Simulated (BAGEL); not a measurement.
**C2H3Cl3 (SMILES CC(Cl)(Cl)Cl): B3LYP/6-31G(d) (density fitting with cc-pvqz-jkfit, spherical functions)**

Aim: the energy change on altering one bond length of C2H3Cl3 at B3LYP/6-31G* (density fitting with cc-pvqz-jkfit, spherical functions), from 2 runs. 

Program for the calculation: BAGEL 1.2.2.

**What was measured.**

NIST CCCBDB quotes, for the gas: dipole moment 1.78 D.

How close the calculation comes is told below.

## (1) The molecule

C2H3Cl3: 8 atoms, total charge 0, spin state singlet. SMILES: `CC(Cl)(Cl)Cl`. Geometry: relaxed at PBE0-D4/def2-TZVP.

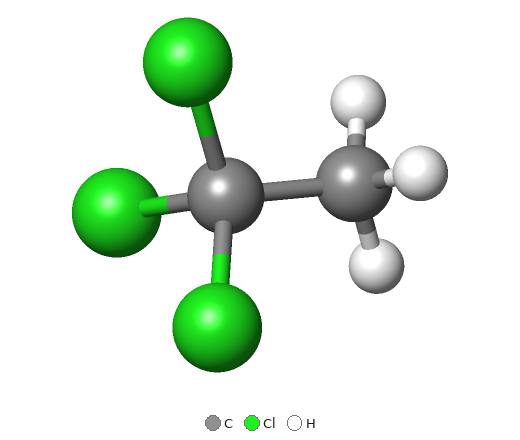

The structure, seen from a chosen angle (carbon grey, chlorine green, hydrogen white).

## (2) The energy at B3LYP/6-31G(d) (density fitting with cc-pvqz-jkfit, spherical functions)

Contents of job.json:

```json
{ "bagel": [

{
  "title": "molecule",
  "basis": "6-31gs.json",
  "df_basis": "cc-pvqz-jkfit",
  "angstrom": true,
  "geometry": [
    { "atom": "C", "xyz": [   -0.203470,   -0.405280,    0.714870 ] },
    { "atom": "C", "xyz": [    0.158810,    0.316350,   -0.557950 ] },
    { "atom": "Cl", "xyz": [   -0.233190,    2.041620,   -0.412700 ] },
    { "atom": "Cl", "xyz": [   -0.747530,   -0.365410,   -1.923650 ] },
    { "atom": "Cl", "xyz": [    1.896280,    0.147470,   -0.880430 ] },
    { "atom": "H", "xyz": [   -1.271490,   -0.294370,    0.901640 ] },
    { "atom": "H", "xyz": [    0.041740,   -1.462340,    0.613230 ] },
    { "atom": "H", "xyz": [    0.358840,    0.021950,    1.545010 ] }
  ]
},
{ "title": "ks", "xc_func": "b3lyp" },
{ "title": "print", "file": "orbitals.molden", "orbitals": true }

]}
```

The basis set 6-31G* is read from a file made from the Basis Set Exchange's data (not shown).

Launch:

```
$ BAGEL_NUM_THREADS=1 BAGEL job.json > job.out
```

What it wrote:

```text
* using 1 threads per process

  ===============================================================
  ===============================================================

  *** Geometry ***

  { "atom" : "C", "xyz" : [     -0.384503,     -0.765868,      1.350909 ] },
  { "atom" : "C", "xyz" : [      0.300107,      0.597815,     -1.054373 ] },
  { "atom" : "Cl", "xyz" : [     -0.440665,      3.858103,     -0.779890 ] },
  { "atom" : "Cl", "xyz" : [     -1.412627,     -0.690525,     -3.635172 ] },
  { "atom" : "Cl", "xyz" : [      3.583450,      0.278678,     -1.663772 ] },
  { "atom" : "H", "xyz" : [     -2.402768,     -0.556279,      1.703853 ] },
  { "atom" : "H", "xyz" : [      0.078877,     -2.763422,      1.158837 ] },
  { "atom" : "H", "xyz" : [      0.678109,      0.041479,      2.919646 ] },

  Number of auxiliary basis functions:      809

  Since a DF basis is specified, we compute 2- and 3-index integrals:
    o Being stored without compression. Storage requirement is 0.050 GB

  Number of basis functions:       88
  Number of electrons      :       66

    * METHOD: MOLECULE                             0.88

  *** Kohn-Sham DFT ***

    * Removing 17248 points whose weight is below 1.00e-10
    * Grid points: 102000

  === Nuclear Repulsion ===
   363.0576203550

       - DIIS with orbital gradients will be used.

  === KS iteration (b3lyp / 6-31gs.json) ===
      0      -1422.27422621          0.14227479           0.72
      1      -1379.26264603          0.15155405           0.67
      2      -1426.40512942          0.13657633           0.68
      3      -1448.21158083          0.07241652           0.69
      4      -1457.51268348          0.03881860           0.68
      5      -1458.40705796          0.01325148           0.69
      6      -1458.43095304          0.01552808           0.68
      7      -1458.56332481          0.00564424           0.68
      8      -1458.58374746          0.00189581           0.69
      9      -1458.58552132          0.00094922           0.68
     10      -1458.58616884          0.00006914           0.68
     11      -1458.58617395          0.00001895           0.66
     12      -1458.58617417          0.00000299           0.63
     13      -1458.58617417          0.00000167           0.63
     14      -1458.58617418          0.00000021           0.64
     15      -1458.58617418          0.00000006           0.64
     16      -1458.58617418          0.00000002           0.64
     17      -1458.58617418          0.00000001           0.64
     18      -1458.58617418          0.00000000           0.63
    * SCF iteration converged.

    * Permanent dipole moment:
           (    0.180017,     0.358550,    -0.632536) a.u.

    * METHOD: KS                                  13.24

    * METHOD: PRINT                                0.02

  ===============================================================
```

Wall time 14 s (1 thread of Arm Neoverse V1, shared host); peak memory 0.49 GiB.

## (3) The distorted shape at the same level

Contents of input.json:

```json
{ "bagel" : [

{
  "title" : "molecule",
  "basis" : "6-31gs.json",
  "df_basis" : "cc-pvqz-jkfit",
  "angstrom" : true,
  "geometry" : [
    { "atom" : "C", "xyz" : [   -0.464116,   -0.379946,    0.763247 ] },
    { "atom" : "C", "xyz" : [   -0.101836,    0.341684,   -0.509573 ] },
    { "atom" : "Cl", "xyz" : [   -0.493836,    2.066954,   -0.364323 ] },
    { "atom" : "Cl", "xyz" : [   -1.008176,   -0.340076,   -1.875273 ] },
    { "atom" : "Cl", "xyz" : [    1.896280,    0.147470,   -0.880430 ] },
    { "atom" : "H", "xyz" : [   -1.532136,   -0.269036,    0.950017 ] },
    { "atom" : "H", "xyz" : [   -0.218906,   -1.437006,    0.661607 ] },
    { "atom" : "H", "xyz" : [    0.098194,    0.047284,    1.593387 ] }
  ]
},
{ "title" : "ks", "xc_func" : "b3lyp" },
{ "title" : "print", "file" : "orbitals.molden", "orbitals" : true }

]}
```

The basis set 6-31G* is read from a file made from the Basis Set Exchange's data (not shown).

Launch:

```
$ BAGEL_NUM_THREADS=1 BAGEL input.json > input.out
```

What it wrote:

```text
* using 1 threads per process

  ===============================================================
  ===============================================================

  *** Geometry ***

  { "atom" : "C", "xyz" : [     -0.877052,     -0.717994,      1.442328 ] },
  { "atom" : "C", "xyz" : [     -0.192442,      0.645689,     -0.962953 ] },
  { "atom" : "Cl", "xyz" : [     -0.933215,      3.905977,     -0.688471 ] },
  { "atom" : "Cl", "xyz" : [     -1.905177,     -0.642651,     -3.543752 ] },
  { "atom" : "Cl", "xyz" : [      3.583450,      0.278678,     -1.663772 ] },
  { "atom" : "H", "xyz" : [     -2.895317,     -0.508404,      1.795272 ] },
  { "atom" : "H", "xyz" : [     -0.413672,     -2.715548,      1.250256 ] },
  { "atom" : "H", "xyz" : [      0.185560,      0.089354,      3.011065 ] },

  Number of auxiliary basis functions:      809

  Since a DF basis is specified, we compute 2- and 3-index integrals:
    o Being stored without compression. Storage requirement is 0.050 GB

  Number of basis functions:       88
  Number of electrons      :       66

    * METHOD: MOLECULE                             0.85

  *** Kohn-Sham DFT ***

    * Removing 16855 points whose weight is below 1.00e-10
    * Grid points: 102393

  === Nuclear Repulsion ===
   349.4695852010

       - DIIS with orbital gradients will be used.

  === KS iteration (b3lyp / 6-31gs.json) ===
      0      -1424.06419745          0.13629511           0.68
      1      -1380.40866685          0.14949863           0.63
      2      -1427.93734121          0.13179831           0.64
      3      -1448.74005806          0.07373742           0.64
      4      -1457.60662208          0.03740930           0.63
      5      -1458.33601833          0.01427158           0.64
      6      -1458.39438801          0.01757016           0.63
      7      -1458.52315424          0.00905766           0.64
      8      -1458.57392203          0.00142400           0.64
      9      -1458.57527132          0.00058378           0.63
     10      -1458.57569333          0.00018037           0.63
     11      -1458.57574533          0.00003568           0.63
     12      -1458.57574656          0.00000694           0.63
     13      -1458.57574658          0.00000398           0.62
     14      -1458.57574659          0.00000164           0.63
     15      -1458.57574659          0.00000032           0.63
     16      -1458.57574659          0.00000032           0.62
     17      -1458.57574659          0.00000006           0.63
     18      -1458.57574659          0.00000002           0.64
     19      -1458.57574659          0.00000001           0.63
    * SCF iteration converged.

    * Permanent dipole moment:
           (    0.614456,     0.296053,    -0.680864) a.u.

    * METHOD: KS                                  13.29

    * METHOD: PRINT                                0.02

  ===============================================================
```

Wall time 14 s (1 thread of Arm Neoverse V1, shared host); peak memory 0.49 GiB.

## (4) What came out

Level: B3LYP/6-31G* (density fitting with cc-pvqz-jkfit, spherical functions).

```
                                                          quantity           value
                                         first shape: total energy  -1458.58617 Eh
                                        first shape: dipole moment          1.90 D
                                          first shape: HOMO energy        -8.33 eV
                                          first shape: LUMO energy        -0.88 eV
                                        first shape: HOMO–LUMO gap         7.46 eV
                                     distorted shape: total energy  -1458.57575 Eh
                                    distorted shape: dipole moment          2.45 D
                                      distorted shape: HOMO energy        -8.36 eV
                                      distorted shape: LUMO energy        -2.35 eV
                                    distorted shape: HOMO–LUMO gap         6.00 eV
energy change with the C2–Cl5 bond stretched from 1.775 to 2.041 Å        0.284 eV
```

**Reading.** With the C2–Cl5 bond stretched from 1.775 to 2.041 Å the energy rises by 0.28 eV (27.4 kJ/mol). The first shape isn't relaxed at this level, so the change isn't measured from a minimum. The measured dipole moment is 1.78 D (NIST CCCBDB); the computed value is 0.12 D (7 %) too high.
